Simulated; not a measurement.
# Magnetic order in a calculation of EuNiSi₃

EuNiSi₃ in the tetragonal space group I4mm. Collinear spins, PBEsol+U. Arrows show the moments; their direction in space is only a way to draw them. Other atoms are drawn small. Thin lines mark a cell that repeats in the calculation.

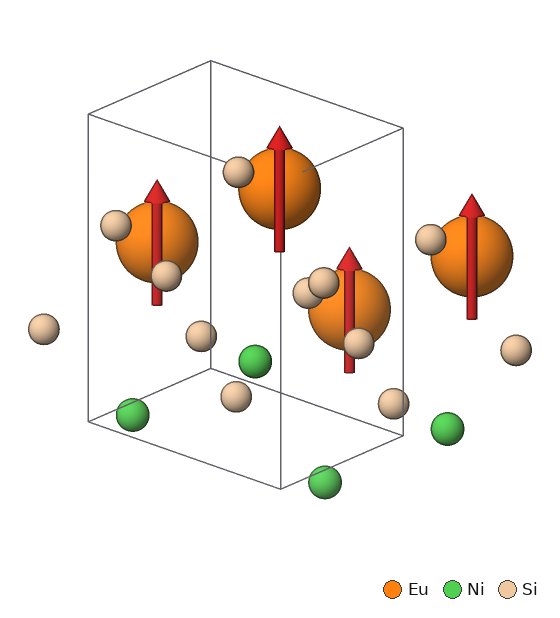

The Eu atoms carry 6.81 μB each, as the program attributes them to the atoms. The cell that ran holds one such atom, so the moments of all Eu atoms are parallel by construction. One run doesn't tell whether another order has a lower energy.

The run (SCF, PBEsol+U, spin-polarised, EuSi3Ni, 5 atoms, k-mesh 14×14×14, cutoff 420 eV) took 47 s on 4 threads of Intel Xeon Platinum 8488C (Sapphire Rapids), shared host.
